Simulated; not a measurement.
# The band structure of ThSeO

ThSeO (space group P4/nmm, No. 129); a = 4.038 Å and c = 7.030 Å. These bands were computed with LDA (a plane-wave cutoff of 420 eV and 8 × 8 × 4 k-points). Dots are the computed points. Zero is the top of the valence band.

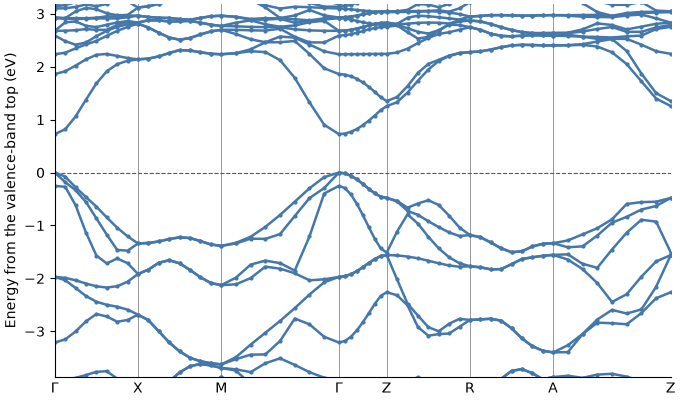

Both band edges lie at Γ on this path. The gap is 0.73 eV and direct on this path, to within 0.01 eV. The run leaves out spin–orbit coupling, which for Th splits and shifts bands noticeably.

| point | highest filled (eV) | lowest empty (eV) | difference (eV) |
| --- | --- | --- | --- |
| Γ | 0.00 | 0.73 | 0.73 |
| X | −1.34 | 2.14 | 3.48 |
| M | −1.39 | 2.24 | 3.62 |
| Z | −0.48 | 1.26 | 1.73 |
| R | −1.18 | 2.28 | 3.46 |
| A | −1.33 | 2.40 | 3.74 |

Run time: 7.5 s on 4 threads of Arm Neoverse V2, shared host (SCF, dense-mesh levels and bands, from a saved state, LDA, ThSeO, 6 atoms, k-mesh 8×8×4, cutoff 420 eV, dense mesh 10×10×6). The earlier runs whose files it reads are not counted.
